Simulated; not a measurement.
# BeS (F-43m): thermal expansion from first principles, part 2 of 2

How much does BeS expand with temperature?

What experiment has found for this phase:
- heat capacity C_P per formula unit 34.2 J/mol/K and bulk modulus 105 GPa near room temperature (given in “High-Throughput Prediction of Finite-Temperature Properties using the Quasi-Harmonic Approximation”, 2016, arXiv:1603.06924)

DFT r2SCAN, scalar-relativistic, plane waves, PAW.

So far. Step 2 (A first coarse run): The start is under 1.2 GPa at this level and looks like an insulator or semiconductor on this mesh. Step 4 (Relaxing to small residual forces and stress): The residual pressure is 0.0077 GPa, small enough for phonons. The relaxed cell has a = 4.868 Å (conventional setting).

The database entry behind the starting cell differs from later determinations by our own check (0.1 to 0.3 % short, probably kX units), so it need not match the best structure at ambient conditions.

## 5. Phonons on strained cells

Thermal expansion follows from how the free energy of the vibrations (and of the electrons in a metal) changes with strain, so the program makes strained cells, their phonons and a fit in one run.

File input.yaml:

```yaml
crystal:
  lattice:
    - [0.0, 2.4342492579, 2.4342492579]
    - [2.4342492579, 0.0, 2.4342492579]
    - [2.4342492579, 2.4342492579, 0.0]
  atoms:
    - { symbol: Be, position: [0.0, 0.0, 0.0] }
    - { symbol: S, position: [0.25, 0.25, 0.25] }
kpoints:
  mp_grid: { grid: [8, 8, 8] }
hamiltonian:
  xc: r2scan
scf:
  occupations: { method: fixed }
output:
  eigenvalues: true
phonons:
  method: dfpt
  qmesh: [4, 4, 4]
  temperatures: { t_max: 800.0, t_step: 50 }
  thermal_expansion: {}
```

Started as:

```console
> dft run input.yaml --threads 4 --pin off --max-ram 16384MiB --backend cpu --events-out ev --progress --plain --runs-dir out
```

Numbers of over 12 decimals in the logs are rounded to 6 here.

Output:

```text
Warning: phonons: the dynamical matrix that this run interpolates holds no multipole term above the dipole-dipole one, and a site of this crystal is no centre of inversion, so its interpolated transverse optical and acoustic branches and sound speeds can stay off near Gamma, and the density of states and the thermodynamics with them. What a run solves at a wave vector of phonons.qpoints, Gamma apart, where the deck admits one, is free of this, and under fd what a larger phonons.supercell samples
[...]
Crystal: 2 atoms, lattice volume = 28.849 Å³
Basis set: ecut = 580 eV, 941 PW (Γ), exchange–correlation on 180×180×180 points (216 copies of the dense FFT grid, shifted against one another)
Bands: 8, of which v1, the nominal top of the filled ones, is band 4 counted from 1 (3 counted from 0)
Symmetry: 24 space group operations
[...]
k-points: 29 of 512 (time reversal used)
[...]
SCF iter   1: F=—  HF=-1001.523358 eV  |F-HF|=—  |Δ(HF+E_count)|=         —  Δρ=4.79e-3  dr2=5.30e-3  dr2_τ=2.88e-2  ethr=1.77e-3  ⟨swp⟩=4.3  Hψ=1678  notcnv=0  defer=40
[...]
SCF iter   9: F=-1001.596701 eV  HF=-1001.596701 eV  |F-HF|=1.14e-13  |Δ(HF+E_count)|=  8.07e-12  Δρ=4.54e-8  dr2=7.21e-13  dr2_τ=7.29e-15  ethr=1.00e-12  ⟨swp⟩=5.0  Hψ=812  notcnv=0
SCF 1 converged in 9 iterations: F = -1001.596701 eV  dr2 = 7.21e-13
[...]
relax step   1: F+E_penalty+E_count = -1001.59670058 eV  Δ(F+E_penalty+E_count) = +0.000e0 eV  max|allowed force component| = 1.613e-16 eV/Å  Δτ_max = 0.0000 Å  (9 SCF iters, accepted)
SCF converged after 9 iterations
Free energy (F): -1001.596701 eV
[...]
Internal energy: -1001.596701 eV  (E = F + TS)
E sigma→0 (E₀):  -1001.596701 eV
Fermi energy:    4.999639 eV
[...]
--- Stress (GPa, compression-positive) ---
        0.007851      -0.000000      -0.000000
       -0.000000       0.007851       0.000000
       -0.000000       0.000000       0.007851
  P = ⅓ Tr σ = 0.0079 GPa (0.079 kbar)
--- Band table (eV; the first three rows and the last of 29) ---
[...]
── thermal expansion: 3 new cells, 3 in all ──
thermal expansion: relaxation of cell 2
thermal expansion: relaxation of cell 3
── thermal expansion: 2 new cells, 5 in all ──
thermal expansion: relaxation of cell 4
thermal expansion: lower-state search of cell 4
thermal expansion: phonons of cell 4
thermal expansion: relaxation of cell 5
thermal expansion: phonons of cell 5
── thermal expansion: 5 new cells, 10 in all ──
thermal expansion: relaxation of cell 6
thermal expansion: relaxation of cell 7
thermal expansion: relaxation of cell 8
thermal expansion: relaxation of cell 9
thermal expansion: relaxation of cell 10
thermal expansion: phonons of cell 6
thermal expansion: phonons of cell 7
--- Relaxed structure (1 steps of the walk, 1 accepted, 0 SCFs on fresh bases) ---
  F+E_penalty+E_count = -1001.59670058 eV   max|allowed force component| = 1.613e-16 eV/Å
  atoms:
    - { symbol: Be, position: [0.0, 0.0, 0.0] }
    - { symbol: S, position: [0.25, 0.25, 0.25] }
--- Thermal expansion: 10 cells in 3 rounds, 0 GPa ---
  no lower state was reached at cell 4
  without vibrations: a 3.44264, b 3.44264, c 3.44264 Å, V 28.8510 Å³, B 97.49 GPa
  at 0 K: a 3.45455, b 3.45455, c 3.45455 Å, V 29.1515 Å³, B 95.10 GPa
  zero-point expansion: a +0.346, b +0.346, c +0.346, V +1.042 %
      T/K        a/Å        b/Å        c/Å       V/Å³ | expansion of a, b, c, V (1e-6/K)   | that of V in the mean from 25 °C | C_P, C_V (J/mol K of the cell) | B_T, B_S (GPa)
     0.00    3.45455    3.45455    3.45455    29.1515 |    0.00    0.00    0.00    0.00 |    8.30 |     0.000     0.000 |    95.10    95.10
   100.00    3.45464    3.45464    3.45464    29.1538 |    0.97    0.97    0.97    2.92 |   12.09 |    10.658    10.657 |    95.03    95.04
   200.00    3.45553    3.45553    3.45553    29.1762 |    4.22    4.22    4.22   12.67 |   16.61 |    26.913    26.860 |    94.46    94.65
   298.15    3.45741    3.45741    3.45741    29.2238 |    6.65    6.65    6.65   19.94 |       - |    36.503    36.308 |    93.51    94.01
   350.00    3.45868    3.45868    3.45868    29.2560 |    7.49    7.49    7.49   22.46 |   21.27 |    39.618    39.329 |    92.94    93.62
   450.00    3.46147    3.46147    3.46147    29.3270 |    8.58    8.58    8.58   25.74 |   23.26 |    43.495    43.012 |    91.79    92.82
   550.00    3.46457    3.46457    3.46457    29.4059 |    9.29    9.29    9.29   27.86 |   24.74 |    45.803    45.118 |    90.59    91.96
   650.00    3.46788    3.46788    3.46788    29.4903 |    9.79    9.79    9.79   29.36 |   25.92 |    47.301    46.412 |    89.36    91.07
   750.00    3.47135    3.47135    3.47135    29.5788 |   10.18   10.18   10.18   30.54 |   26.88 |    48.353    47.255 |    88.10    90.15
   800.00    3.47313    3.47313    3.47313    29.6244 |   10.35   10.35   10.35   31.06 |   27.31 |    48.774    47.570 |    87.47    89.69
  the static fit leaves 0.000 meV an atom of the energies and, of the stresses, 0.000 GPa of each cell's largest along a strain (root mean squares over the cells), whose Pulay part it has at -0.011 GPa
  vibrations' free energy: its fit passes through its cells
  the electrons' free energy at temperature is not in it: every band gap is over 0.83 eV
  free energies summed between the sampled wave vectors
  estimated error of the fitted expansion in any direction: up to 0.032e-6/K, at 800 K, with few degrees of freedom (an estimate, not a bound: it was exceeded on models of known expansion)
  by sums over the sampled wave vectors an expansion of the volume parts by up to 0.41e-6/K
  by a static energy of one degree less an expansion of the volume parts by up to 0.01e-6/K
  the FFT grids of the static calculations differ: 27 × 27 × 27, 30 × 30 × 30
  band gaps on the cells' k-points are 3.522 to 3.701 eV
```

Wall time 11 min (4 threads of Intel Xeon Platinum 8488C (Sapphire Rapids), shared host); peak memory 2.4 GiB.

Numbers from this step:

| Item | Value |
| --- | --- |
| pressure | 0.007851 GPa |
| volume expansion coefficient at 298 K | 19.94 1e-6/K |
| C_P at 298 K | 18.25 J/mol-atom/K |
| entropy at 298 K | 15.02 J/mol-atom/K |
| isothermal bulk modulus at 298 K | 93.51 GPa |
| Grüneisen parameter at 298 K | 0.9040 |
| volume at 298 K | 14.61 Å³/atom |
| principal linear expansion coefficients at 298 K | 6.648, 6.648, 6.648 1e-6/K |

Strained cells of the study; zero-point energy where phonons were solved; the pressures are stresses at a fixed cutoff and can carry an offset from the finite basis. Expansion cells, by row:

| cell | \|a\| (Å) | \|b\| (Å) | \|c\| (Å) | V (Å³/atom) | E - E_lowest (meV/atom) | pressure, compression positive (GPa) | gap (eV) | zero-point energy (meV/atom) |
| --- | --- | --- | --- | --- | --- | --- | --- | --- |
| 1 | 3.443 | 3.443 | 3.443 | 14.42 | 0 | -0.003 | 3.589 | - |
| 2 | 3.47 | 3.47 | 3.47 | 14.77 | 2.455 | -2.231 | 3.64 | - |
| 3 | 3.415 | 3.415 | 3.415 | 14.08 | 2.561 | 2.435 | 3.535 | - |
| 4 | 3.443 | 3.443 | 3.443 | 14.43 | 0 | -0.027 | 3.59 | 75.47 |
| 5 | 3.46 | 3.46 | 3.46 | 14.65 | 0.996 | -1.444 | 3.622 | 74.12 |
| 6 | 3.47 | 3.47 | 3.47 | 14.78 | 2.516 | -2.258 | 3.641 | 73.31 |
| 7 | 3.484 | 3.484 | 3.484 | 14.96 | 5.598 | -3.298 | 3.665 | 72.24 |
| 8 | 3.409 | 3.409 | 3.409 | 14 | 3.954 | 3.057 | 3.522 | - |
| 9 | 3.426 | 3.426 | 3.426 | 14.21 | 0.969 | 1.472 | 3.556 | - |
| 10 | 3.505 | 3.505 | 3.505 | 15.23 | 12.43 | -4.771 | 3.701 | - |

Quasi-harmonic; a, b, c are the run's own cell vectors. Expansion, by row:

```
T (K)  a (Å)  b (Å)  c (Å)  alpha (deg)  beta (deg)  gamma (deg)  cell volume (Å³/cell)  alpha_a (1e-6/K)  alpha_b (1e-6/K)  alpha_c (1e-6/K)  alpha_V (1e-6/K)  C_P (J/mol-atom/K)  C_V (J/mol-atom/K)  S (J/mol-atom/K)  B_T (GPa)  B_S (GPa)  Grueneisen  extrapolation  fit error (1e-6/K)
    0  3.455  3.455  3.455           60          60           60                  29.15                 0                 0                 0                 0                   0                   0                 0       95.1       95.1           -              0                   0
   50  3.455  3.455  3.455           60          60           60                  29.15              0.14              0.14              0.14              0.43               1.077               1.077             0.327       95.1       95.1       0.331              0                   0
  100  3.455  3.455  3.455           60          60           60                  29.15              0.97              0.97              0.97              2.92               5.329               5.328             2.308      95.03      95.04       0.457              0                   0
  150  3.455  3.455  3.455           60          60           60                  29.16              2.54              2.54              2.54              7.63               9.747                9.74             5.319      94.82      94.89       0.652              0                   0
  200  3.456  3.456  3.456           60          60           60                  29.18              4.22              4.22              4.22             12.67               13.46               13.43             8.652      94.46      94.65       0.783              0                0.01
  250  3.456  3.456  3.456           60          60           60                   29.2              5.62              5.62              5.62             16.85               16.27               16.21             11.97         94      94.34       0.859              0                0.01
298.1  3.457  3.457  3.457           60          60           60                  29.22              6.65              6.65              6.65             19.94               18.25               18.15             15.02      93.51      94.01       0.904              0                0.01
  300  3.457  3.457  3.457           60          60           60                  29.22              6.68              6.68              6.68             20.05               18.32               18.22             15.13      93.49         94       0.905              0                0.01
  350  3.459  3.459  3.459           60          60           60                  29.26              7.49              7.49              7.49             22.46               19.81               19.66             18.07      92.94      93.62       0.935              0                0.01
  400   3.46   3.46   3.46           60          60           60                  29.29               8.1               8.1               8.1              24.3               20.91               20.72             20.79      92.37      93.23       0.955              0                0.01
  450  3.461  3.461  3.461           60          60           60                  29.33              8.58              8.58              8.58             25.74               21.75               21.51             23.31      91.79      92.82        0.97              0                0.01
  500  3.463  3.463  3.463           60          60           60                  29.37              8.97              8.97              8.97              26.9               22.39                22.1             25.63      91.19      92.39       0.981              0                0.01
  550  3.465  3.465  3.465           60          60           60                  29.41              9.29              9.29              9.29             27.86                22.9               22.56             27.79      90.59      91.96        0.99              0                0.01
  600  3.466  3.466  3.466           60          60           60                  29.45              9.55              9.55              9.55             28.66               23.31               22.92              29.8      89.97      91.52       0.998              0                0.01
  650  3.468  3.468  3.468           60          60           60                  29.49              9.79              9.79              9.79             29.36               23.65               23.21             31.68      89.36      91.07       1.004              0                0.01
  700   3.47   3.47   3.47           60          60           60                  29.53              9.99              9.99              9.99             29.98               23.93               23.44             33.45      88.73      90.61       1.009              0                0.01
  750  3.471  3.471  3.471           60          60           60                  29.58             10.18             10.18             10.18             30.54               24.18               23.63              35.1       88.1      90.15       1.014              0                0.02
  800  3.473  3.473  3.473           60          60           60                  29.62             10.35             10.35             10.35             31.06               24.39               23.79             36.67      87.47      89.69       1.019              0                0.03
```

The expansion coefficient by temperature; values in 1e-6/K:

| temperature (K) | volume | principal 1 |
| --- | --- | --- |
| 0 | 0 | 0 |
| 50 | 0.43 | 0.14 |
| 100 | 2.92 | 0.97 |
| 150 | 7.63 | 2.54 |
| 200 | 12.7 | 4.22 |
| 250 | 16.9 | 5.62 |
| 298 | 19.9 | 6.65 |
| 300 | 20.1 | 6.68 |
| 350 | 22.5 | 7.49 |
| 400 | 24.3 | 8.1 |
| 450 | 25.7 | 8.58 |
| 500 | 26.9 | 8.97 |
| 550 | 27.9 | 9.29 |
| 600 | 28.7 | 9.55 |
| 650 | 29.4 | 9.79 |
| 700 | 30.0 | 9.99 |
| 750 | 30.5 | 10.2 |
| 800 | 31.1 | 10.3 |

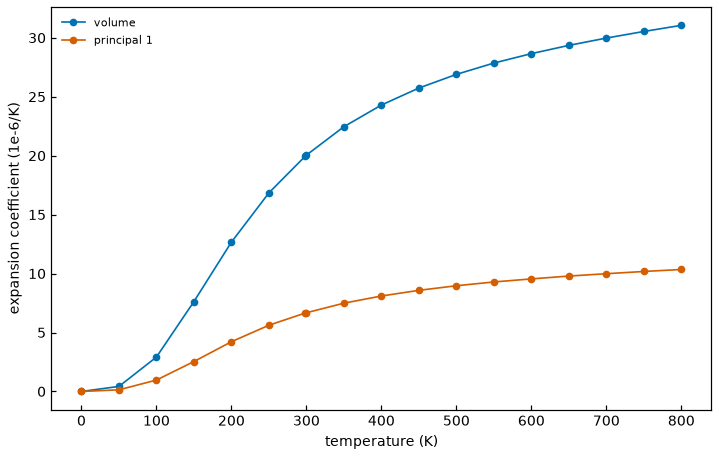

Expansion coefficient against temperature.

At 298 K the volume expansion is 19.9 × 10⁻⁶/K and B_T is 93.5 GPa. The program raised the cutoff to 580 eV by itself: with no cutoff typed, the study takes about 1.16 times the default for its relaxations and scales it with the volume for the phonons.

## 6. What came out

| Property | Result |
| --- | --- |
| settings of these figures | r2SCAN, 580 eV, k 8×8×8, q 4×4×4 |
| volume expansion coefficient at 298 K | 19.94 1e-6/K |
| C_P at 298 K | 18.25 J/mol-atom/K |
| entropy at 298 K | 15.02 J/mol-atom/K |
| isothermal bulk modulus at 298 K | 93.51 GPa |
| Grüneisen parameter at 298 K | 0.9040 |
| volume at 298 K | 14.61 Å³/atom |
| principal linear expansion coefficients at 298 K | 6.648, 6.648, 6.648 1e-6/K |

Near room temperature BeS expands by 19.9 × 10⁻⁶/K in volume by r2SCAN, with C_P = 18.3 J/(mol K) per mole of atoms and B_T = 93.5 GPa. C_P at room temperature is 73 % of the classical 3R an atom, so the stiffest modes are still partly frozen out. A measured bulk modulus near room temperature is 105 GPa (arXiv:1603.06924); the calculated 93.5 GPa differs by -11 %. The table does not say whether its value is isothermal or adiabatic. A measured heat capacity per formula unit near room temperature is 34.2 J/mol/K (arXiv:1603.06924); the calculated 36.5 J/mol/K differs by +7 %. The interpolation has no quadrupole term, so branches near the zone centre are less sure, since this crystal has sites that are not centres of inversion. The PAW files were made for PBE and are used here under another functional, for which the program regenerates the frozen cores.

[Logs are printed without paths, hosts, clocks, repeated set-up lines and the standing remarks that a program may print on its own settings, such as how far it seeks lower states.]

[Hosts, paths, dates, database ids (printed as entryN), source tags and the programs' standing remarks are cut or masked in the printed files.]

[A step with changed settings may run another functional than the one named; its input shows which.]
